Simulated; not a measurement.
# 1T-PbI₂ bilayer: projected density of states

1T-PbI₂ bilayer, with a = 4.555 Å in the plane. Calculated with the PBEsol functional (a plane-wave cutoff of 420 eV and 6 × 6 × 1 k-points). The curves are smoothed (Gaussian, σ = 0.13 eV). Zero is the top of the valence band.

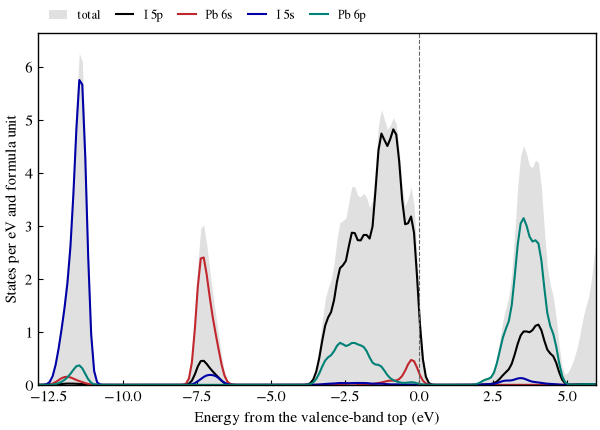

**What are the highest filled states made of?** Almost purely I 5p (91 %), counted over the uppermost 1 eV.

**Which shell gives the states between −12.3 and −11.1 eV, and how many electrons per formula unit do they hold?** Nearly all I 5s (90 %); 4 electrons.

**What are the lowest empty states made of?** Mainly Pb 6p (72 %) with I 5p (18 %), counted over 1.5 eV from the edge.

PBEsol as a rule gives too small a gap. Spin–orbit coupling is left out. It splits the 6p states of Pb by over 1 eV, which narrows such gaps, often by several tenths of an eV.

The run (SCF, states at listed k-points and DOS, PBEsol, PbI2, 6 atoms, k-mesh 6×6×1, cutoff 420 eV) took 23 s on 4 threads of Arm Neoverse V1, shared host.
